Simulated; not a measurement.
# TlS (Pm-3m): a soft mode frozen in, part 2 of 2

Which phase does TlS (Pm-3m) fall into along its unstable mode, and how much energy does it gain?

DFT LDA, scalar-relativistic, plane waves, norm-conserving pseudopotentials.

So far, highest frequency on the path or at a solved wavevector (cm⁻¹): step 2 (phonons on a q mesh) 196. Also lowest frequency on the path (cm⁻¹): step 2 -130.

## 6. Relaxing from the distorted cell

Starting from the lowest point found, all atoms and the cell are let go, so that strain and other modes of the same symmetry can join in.

input.yaml reads:

```yaml
crystal:
  lattice:
    - [-3.4754270831, 0.0, 0.0]
    - [0.0, 0.0, -6.9508541661]
    - [0.0, -6.9508541661, -3.4754270831]
  atoms:
    - { symbol: Tl, position: [0.5, 0.625, 0.25] }
    - { symbol: Tl, position: [0.5, 0.125, 0.25] }
    - { symbol: Tl, position: [0.5, 0.375, 0.75] }
    - { symbol: Tl, position: [0.5, 0.875, 0.75] }
    - { symbol: S, position: [0.1294804895, 0.75, 0.5] }
    - { symbol: S, position: [-0.1294804895, 0.25, 0.5] }
    - { symbol: S, position: [0.0, 0.5, 1.0] }
    - { symbol: S, position: [0.0, 1.0, 1.0] }
kpoints:
  mp_grid: { grid: [10, 6, 6] }
hamiltonian:
  xc: lda
  pseudopotentials: { kind: nc }
scf:
  occupations: { method: methfessel_paxton, width: 0.15 }
output:
  forces: true
  stress: true
  eigenvalues: true
relax:
  adjacent_minimum: "off"
  f_tol: 0.002
  max_steps: 120
  cell: { stress_tol: 0.03 }
```

Launch:

```console
$ dft run input.yaml --threads 4 --pin off --max-ram 7168MiB --backend cpu --events-out ev --progress --plain --runs-dir out
```

Numbers of over 12 decimals in the logs are rounded to 6 here.

The program printed:

```text
[...]
Crystal: 8 atoms, lattice volume = 167.913 Å³
Basis set: ecut = 843.552974 eV, 9333 PW (Γ)
Bands: 46, of which v1, the nominal top of the filled ones, is band 38 counted from 1 (37 counted from 0)
Symmetry: 8 space group operations
[...]
k-points: 78 of 360
[...]
SCF iter   1: F=—  HF=-7808.294291 eV  |F-HF|=—  |Δ(HF+E_count)|=         —  Δρ=1.85e-2  dr2=5.62e-1  ethr=3.10e-3  ⟨swp⟩=7.6  Hψ=15288  notcnv=0
[...]
SCF iter   8: F=-7808.125787 eV  HF=-7808.125787 eV  |F-HF|=7.75e-9  |Δ(HF+E_count)|=   1.10e-7  S|Δr|=    0.00e0  Δρ=2.62e-6  dr2=1.86e-8  ethr=1.32e-10  ⟨swp⟩=11.0  Hψ=21060  notcnv=0
SCF 1 converged in 8 iterations: F = -7808.125787 eV  dr2 = 1.86e-8
relax step   1: F+E_penalty+E_count = -7808.12578660 eV  Δ(F+E_penalty+E_count) = +0.000e0 eV  max|allowed force component| = 5.095e-1 eV/Å  Δτ_max = 0.0000 Å  P = +1.354 GPa  Ω = 167.913 Å³  (8 SCF iters, dr2 threshold 1.00e-7 eV, accepted)
Crystal: 8 atoms, lattice volume = 174.873 Å³
Basis set: ecut = 843.552974 eV, 9737 PW (Γ)
[...]
iter 1 solved again at ethr=2.89e-4 eV; its pass at ethr=3.10e-3 eV (dr2=2.19e-1 eV) is discarded
[...]
SCF iter   6: F=-7808.034332 eV  HF=-7808.034333 eV  |F-HF|=2.49e-7  |Δ(HF+E_count)|=   2.38e-6  S|Δr|=    0.00e0  Δρ=1.55e-5  dr2=6.55e-7  ethr=1.05e-9  ⟨swp⟩=6.7  Hψ=19695  notcnv=0
SCF 2 converged in 6 iterations: F = -7808.034332 eV  dr2 = 6.55e-7
relax step   2: F+E_penalty+E_count = -7808.03433229 eV  Δ(F+E_penalty+E_count) = +9.145e-2 eV  max|allowed force component| = 9.160e-1 eV/Å  Δτ_max = 0.1735 Å  P = -0.227 GPa  Ω = 174.873 Å³  energy of the carried Pulay correction = -8.596e-4 eV  (6 SCF iters, dr2 threshold 8.00e-7 eV, rejected (line search))
Crystal: 8 atoms, lattice volume = 172.153 Å³
Basis set: ecut = 843.552974 eV, 9581 PW (Γ)
[...]
SCF iter  10: F=-7808.225148 eV  HF=-7808.225148 eV  |F-HF|=1.00e-11  |Δ(HF+E_count)|=  1.55e-11  S|Δr|=    0.00e0  Δρ=3.94e-8  dr2=9.32e-12  ethr=1.00e-12  ⟨swp⟩=7.4  Hψ=19849  notcnv=0
the search or the solves at the SCF's close seem to have found levels that the self-consistency loop had missed (the run counts 1). By its estimate they hold under 1e-12 electrons; where the run keeps them, the occupations were computed again with them
SCF 3 converged in 10 iterations: F = -7808.225148 eV  dr2 = 9.32e-12
relax step   3: F+E_penalty+E_count = -7808.22514771 eV  Δ(F+E_penalty+E_count) = -9.936e-2 eV  max|allowed force component| = 1.134e-1 eV/Å  Δτ_max = 0.0654 Å  P = -0.077 GPa  Ω = 172.153 Å³  energy of the carried Pulay correction = -5.278e-4 eV  (10 SCF iters, accepted)
[...]
relax step   4: F+E_penalty+E_count = -7808.23524283 eV  Δ(F+E_penalty+E_count) = -1.010e-2 eV  max|allowed force component| = 3.207e-2 eV/Å  Δτ_max = 0.0703 Å  P = +0.205 GPa  Ω = 172.557 Å³  energy of the carried Pulay correction = -5.774e-4 eV  (6 SCF iters, dr2 threshold 8.00e-7 eV, accepted)
[...]
relax step   5: F+E_penalty+E_count = -7808.23669143 eV  Δ(F+E_penalty+E_count) = -1.449e-3 eV  max|allowed force component| = 1.997e-2 eV/Å  Δτ_max = 0.0326 Å  P = -0.111 GPa  Ω = 174.083 Å³  energy of the carried Pulay correction = -7.637e-4 eV  (5 SCF iters, dr2 threshold 3.02e-7 eV, accepted)
[...]
relax step   6: F+E_penalty+E_count = -7808.23706496 eV  Δ(F+E_penalty+E_count) = -3.735e-4 eV  max|allowed force component| = 7.634e-4 eV/Å  Δτ_max = 0.0023 Å  P = +0.004 GPa  Ω = 173.747 Å³  energy of the carried Pulay correction = -7.229e-4 eV  (4 SCF iters, dr2 threshold 1.03e-7 eV, accepted)
[...]
SCF iter   5: F=-7808.237944 eV  HF=-7808.237944 eV  |F-HF|=6.37e-12  |Δ(HF+E_count)|=  7.37e-11  S|Δr|=    0.00e0  Δρ=7.38e-8  dr2=1.49e-11  ethr=1.00e-12  ⟨swp⟩=8.1  Hψ=22874  notcnv=0
SCF 7 converged in 5 iterations: F = -7808.237944 eV  dr2 = 1.49e-11
relax step   7: F+E_penalty+E_count = -7808.23794436 eV  Δ(F+E_penalty+E_count) = -8.794e-4 eV  max|allowed force component| = 7.423e-4 eV/Å  Δτ_max = 0.0000 Å  P = +0.010 GPa  Ω = 173.747 Å³  stress off target by 1.67e-2 GPa  SCF on the basis re-selected at this cell (its energy is not comparable with the rows above)  (5 SCF iters)
basis re-selected at this cell: Δ(F+E_penalty+E_count) = -8.794e-4 eV, ΔP = +0.006 GPa vs the last step (what re-selecting the basis moved, of the pressure what is left beyond the Pulay correction that the steps carried, after the strain that the cell walked since its last selection, with what the two solves' SCF thresholds leave and, on support functions, any second-order correction that the steps lacked; it is no m [...]
SCF converged after 5 iterations
[...]
Free energy (F): -7808.237944 eV
[...]
Internal energy: -7808.238444 eV  (E = F + TS)
E sigma→0 (E₀):  -7808.238069 eV
Entropy (-TS):   0.000499 eV (0.062 meV/atom)
Fermi energy:    9.433833 eV
[...]
--- Forces (eV/Å), atoms counted from 1 ---
  atom   1  Tl    -0.00000000    -0.00074232    -0.00000000
  atom   2  Tl     0.00000000    -0.00074232    -0.00000000
  atom   3  Tl     0.00000000     0.00074232     0.00000000
  atom   4  Tl    -0.00000000     0.00074232     0.00000000
  atom   5  S      0.00067883    -0.00000000     0.00000000
  atom   6  S     -0.00067883     0.00000000    -0.00000000
  atom   7  S      0.00000000     0.00000000     0.00000000
  atom   8  S      0.00000000     0.00000000    -0.00000000
  max |Σ_I F_I| component: 1.73e-18 eV/Å
--- Stress (GPa, compression-positive) ---
        0.016651      -0.000000       0.000000
       -0.000000      -0.002300      -0.000000
        0.000000      -0.000000       0.015381
  P = ⅓ Tr σ = 0.0099 GPa (0.099 kbar)
--- Band table (eV; the first three rows and the last of 78) ---
  k-point 0: bands = [... 34 lower, 8.8116, 8.8547, 8.9434, 9.0102, 9.0637, 11.2586, 11.5919, 13.2969, ... 4 higher]
  k-point 1: bands = [... 34 lower, 8.8326, 8.9119, 8.9447, 9.0405, 9.9354, 10.6469, 12.4173, 12.6130, ... 4 higher]
  k-point 2: bands = [... 34 lower, 8.6685, 8.8460, 8.9447, 9.0037, 10.1691, 10.8543, 11.8245, 13.5335, ... 4 higher]
  k-point 77: bands = [... 34 lower, 7.7188, 7.7898, 8.5684, 8.6723, 9.1048, 9.1118, 12.0313, 12.1639, ... 4 higher]
--- Relaxed structure (6 steps of the walk, 5 accepted, 1 SCFs on fresh bases) ---
  F+E_penalty+E_count = -7808.23794436 eV   max|allowed force component| = 7.423e-4 eV/Å   (the final SCF, on the basis selected at the relaxed cell)
  cell:  # Å, volume = 173.7474 Å³
    - [-3.580143, 0, 0]
    - [0, 2.503375707314544e-11, -6.960209]
    - [0, -6.972615, -3.480105]
  atoms:
    - { symbol: Tl, position: [0.5, 0.630990, 0.238021] }
    - { symbol: Tl, position: [0.5, 0.130990, 0.238021] }
    - { symbol: Tl, position: [0.5, 0.369010, 0.761979] }
    - { symbol: Tl, position: [0.5, 0.869010, 0.761979] }
    - { symbol: S, position: [0.174933, 0.750000, 0.500000] }
    - { symbol: S, position: [-0.174933, 0.25, 0.5] }
    - { symbol: S, position: [-2.495698276065505e-19, 0.5, 1.0] }
    - { symbol: S, position: [-2.495698276065505e-19, 1.000000, 1.0] }
```

Elapsed: 2.5 min, on 4 threads of Arm Neoverse V2, shared host; peak memory 1.4 GiB.

The steps of the relaxation:

```
step  energy less that of the first step (eV)  largest force component (eV/Å)  pressure (GPa)  volume (Å³)
   1                                   0.0000                          0.5095            1.35       167.91
   2                                   0.0915                          0.9160           -0.23       174.87
   3                                  -0.0994                          0.1134           -0.08       172.15
   4                                  -0.1095                          0.0321            0.20       172.56
   5                                  -0.1109                          0.0200           -0.11       174.08
   6                                  -0.1113                          0.0008            0.00       173.75
  7*                                  -0.1122                          0.0007            0.01       173.75
```

Relaxation steps marked * repeat the geometry before them on a plane-wave basis chosen anew for their cell, so energy and pressure can jump there. Relaxation step 2 was tried and not accepted.

Forces are held to the 8 operations that the run works with; a distortion that breaks them can't arise in this run.

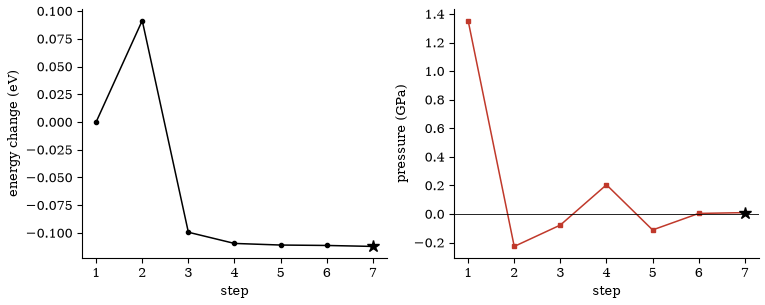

Energy and pressure along the relaxation. Stars mark steps on a basis chosen anew.

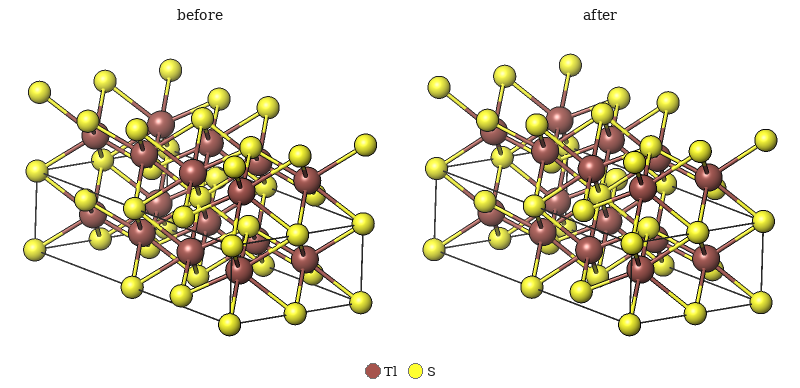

Before and after, at one scale.

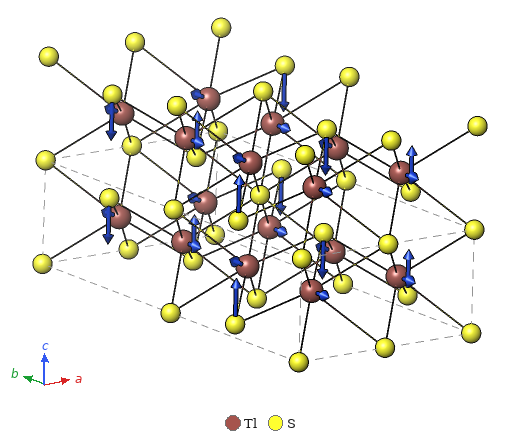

Displacements in the relaxation, exaggerated, measured against the changing cell; the longest in the cell stands for 0.16 Å. 1×1×2 conventional cells are drawn. Some periodic images of atoms are drawn too.

```
conventional cell, symmetrised  before   after  change
                         a (Å)   6.951   6.960  +0.1 %
                         b (Å)  13.902  13.945  +0.3 %
                         c (Å)   3.475   3.580  +3.0 %
              volume (Å³/atom)   20.99   21.72  +3.5 %
```

The atoms that moved most (Å, as changes of fractional coordinates times the final cell):

```
atom      dx      dy     dz  length
  S6   0.163   0.000  0.000   0.163
  S5  -0.163   0.000  0.000   0.163
 Tl4   0.000  -0.084  0.000   0.084
 Tl3   0.000  -0.084  0.000   0.084
 Tl2   0.000   0.084  0.000   0.084
 Tl1   0.000   0.084  0.000   0.084
```

Numbers from this step:

- pressure: 0.009911 GPa
- volume per atom: 21.72 Å³

The distorted start has space group Cmme; the relaxation ends in Cmme.

## 7. The new phase in its own primitive cell

The relaxed structure is symmetrised, reduced to its primitive cell and relaxed tightly, as its phonons need.

input.yaml reads:

```yaml
crystal:
  lattice:
    - [3.4801045772, -6.9726147646, 0.0]
    - [3.4801045772, 6.9726147646, 0.0]
    - [0.0, 0.0, 3.5801433298]
  atoms:
    - { symbol: Tl, position: [0.8690104817, 0.6309895183, 0.5] }
    - { symbol: Tl, position: [0.3690104817, 0.1309895183, 0.5] }
    - { symbol: Tl, position: [0.1309895183, 0.3690104817, 0.5] }
    - { symbol: Tl, position: [0.6309895183, 0.8690104817, 0.5] }
    - { symbol: S, position: [0.25, 0.75, 0.8250668669] }
    - { symbol: S, position: [0.75, 0.25, 0.1749331331] }
    - { symbol: S, position: [0.5, 0.5, 0.0] }
    - { symbol: S, position: [0.0, 0.0, 0.0] }
kpoints:
  mp_grid: { grid: [6, 6, 10] }
hamiltonian:
  xc: lda
  pseudopotentials: { kind: nc }
scf:
  occupations: { method: methfessel_paxton, width: 0.15 }
output:
  forces: true
  stress: true
  eigenvalues: true
relax:
  adjacent_minimum: "off"
  f_tol: 0.001
  max_steps: 60
  cell: { stress_tol: 0.01 }
```

The program printed:

```text
[...]
Crystal: 8 atoms, lattice volume = 173.747 Å³
Basis set: ecut = 843.552974 eV, 9689 PW (Γ)
Bands: 46, of which v1, the nominal top of the filled ones, is band 38 counted from 1 (37 counted from 0)
Symmetry: 8 space group operations
[...]
k-points: 78 of 360
[...]
- [3.480438, 6.972114, 0.0]
    - [0.0, 0.0, 3.580606]
  atoms:
    - { symbol: Tl, position: [0.869017, 0.630983, 0.5] }
    - { symbol: Tl, position: [0.369017, 0.130983, 0.5] }
    - { symbol: Tl, position: [0.130983, 0.369017, 0.5] }
    - { symbol: Tl, position: [0.630983, 0.869017, 0.5] }
    - { symbol: S, position: [0.250000, 0.75, 0.825097] }
    - { symbol: S, position: [0.75, 0.250000, 0.174903] }
    - { symbol: S, position: [0.5, 0.5, 0.0] }
    - { symbol: S, position: [0, 0, 0.0] }
[key lines of the parts left out:]
SCF converged after 4 iterations
Free energy (F): -7808.237947 eV
Fermi energy:    9.431298 eV
P = ⅓ Tr σ = 0.0006 GPa (0.006 kbar)
```

Run time: 93 s. Hardware: 4 threads; peak memory 1.4 GiB.

Little changed from the start: no atom moved by 0.005 Å and no cell edge by 0.1 %.

Numbers from this step:

```
pressure : 6.47e-4 GPa
```

The largest force component left is 0.11 meV/Å and the pressure is 0.001 GPa, within the tolerances set. The cell now holds 21.72 Å³/atom.

## 8. The phases reached

The phases reached along the modes that were followed are set side by side.

Energies are those of the first relaxation, on the mesh of the frozen mode; space group, volume and gap are those of the last relaxation. Phases, by row:

```
                mode frozen in  space group  energy from parent (meV/atom)  volume (Å³/atom)  gap on mesh (eV)  lowest zone-centre optical mode (cm⁻¹)  largest shift (Å)
                        parent        Pm-3m                              0             20.99                 0                                       –                  –
q = (0, -0.5, -0.5), 130i cm⁻¹       P4/nmm                         -59.04             22.87                 0                                    21.1              0.626
q = (0, 0.25, -0.5), 109i cm⁻¹         Cmme                         -29.47             21.72                 0                                       –              0.626
```

## 9. Summary of results

```json
{
  "unstable mode of the parent": "q = (0, 0.25, -0.5), 109i cm⁻¹",
  "depth at the lowest point sampled": "15.5 meV/atom",
  "largest atomic shift at that point": "0.45 Å",
  "space group reached (within 0.01 Å)": "Cmme",
  "energy gained over the parent (first relaxation, on the mesh of the frozen mode)": "29.5 meV/atom",
  "volume per atom, phase reached": "21.7 Å³"
}
```

**Reading.** Along this mode the structure falls into Cmme, 29.5 meV/atom below the parent. At the parent's cell the well is 15.49 meV/atom deep on the steps tried, with its lowest point at a shift of 0.45 Å. Relaxing atoms and cell changes the gain by +13.99 meV/atom against the lowest step (energies at zero smearing). The modes of the phase reached were not computed on this path. Of the 2 patterns followed to their end from this parent, this one ends 29.6 meV/atom above the lowest, P4/nmm. Each path keeps the symmetry of its pattern, so a lower phase may lie along a pattern not tried. With no gap, or one that is small against the smearing, the frequencies hang on the k mesh and the smearing, most of all near Kohn anomalies. The phonon runs are without spin polarisation, although the cell has an odd electron count. Spin-orbit coupling is left out, which can matter for the heavy elements here. A phonon run warned that its eigensolver left some bands unconverged in a pass.

[Logs are printed without paths, hosts, clocks, repeated set-up lines and the standing remarks that a program may print on its own settings, such as how far it seeks lower states.]

[Hosts, paths, dates, database ids (printed as entryN), source tags and the programs' standing remarks are cut or masked in the printed files.]
